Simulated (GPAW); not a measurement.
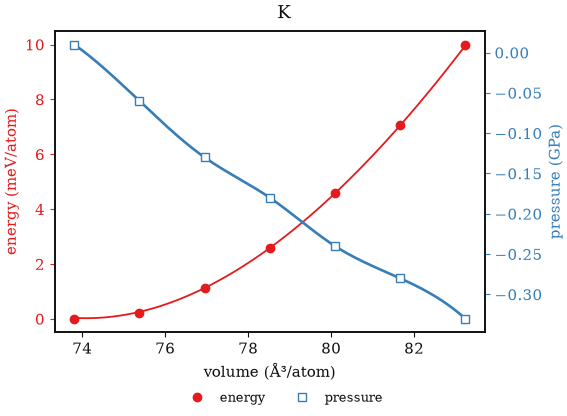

How it was computed, with GPAW 26.7.0: PAW DFT in plane waves, on a grid or in atomic orbitals, no spin polarisation; energies at scaled volumes of the given cell, shape and fractions fixed, counted from the fit's minimum, third-order Birch-Murnaghan fit. Level: AM05.

```csv
setting,value
k mesh,7×7×7
occupations,Fermi–Dirac
smearing width,0.05 eV
potentials,PAW data sets made by gpaw setup for the functional
wave cutoff,600 eV
program settings,basis pw
```

Cell as given: a = 4.672 Å, b = 4.672 Å, c = 4.672 Å, α = 109.47°, β = 109.47°, γ = 109.47°; 1 atom.

Caption: Energy and pressure against volume for K, space group Im-3m (No. 229).

A third-order Birch–Murnaghan fit gives V0 = 74.09 Å³/atom, B0 = 3.4 GPa and B′ = 3.8. The energy rises from 0.01 meV/atom at volume 73.81 Å³/atom to 10.00 meV/atom at 83.23 Å³/atom. The pressure falls from 0.01 GPa at volume 73.81 Å³/atom to −0.33 GPa at 83.23 Å³/atom, and changes sign near 74.0 Å³/atom.

Note: the fit and the printed pressures don't fully agree, or the minimum lies near the end of the range.

Input file:
```
from ase.eos import EquationOfState
from ase.io import Trajectory
from ase.spacegroup import crystal
from ase.units import GPa
from gpaw import GPAW, PW, setup_paths

setup_paths.insert(0, '.')

# K 2a
atoms = crystal(['K'],
                basis=[[0.0, 0.0, 0.0]],
                spacegroup=229, setting=1,  # Im-3m
                cellpar=[5.39511703, 5.39511703, 5.39511703, 90.0, 90.0, 90.0],
                primitive_cell=True)

traj = Trajectory('eos.traj', 'w')
volumes, energies = [], []
for x in [0.94, 0.96, 0.98, 1.0, 1.02, 1.04, 1.06]:
    a = atoms.copy()
    a.set_cell(atoms.cell * x**(1 / 3), scale_atoms=True)
    calc = GPAW(mode=PW(600),
                xc='AM05',
                kpts={'size': (7, 7, 7), 'gamma': True},
                occupations={'name': 'fermi-dirac', 'width': 0.05},
                nbands=11,
                convergence={'density': 1e-05, 'energy': 1e-05},
                maxiter=150,
                txt=f'eos-{x:.2f}.txt')
    a.calc = calc
    energies.append(a.get_potential_energy(force_consistent=True))
    volumes.append(a.get_volume())
    p = -a.get_stress()[:3].mean() / GPa
    calc.write(f'eos-{x:.2f}.gpw')
    traj.write(a)
    print(f'{x:.2f} {volumes[-1]:10.4f} A^3 {energies[-1]:14.6f} eV {p:9.3f} GPa', flush=True)

v0, e0, B = EquationOfState(volumes, energies, eos='birchmurnaghan').fit()
print(f'V0 = {v0:.4f} A^3, E0 = {e0:.6f} eV, B0 = {B / GPa:.2f} GPa')
```

Run as:
```bash
gpaw-setup -f AM05 K
OMP_NUM_THREADS=1 python run.py
```

Run time: the AM05 equation of state behind this took 70 s on one thread of Arm Neoverse V1. The host was shared, so the time is rough.
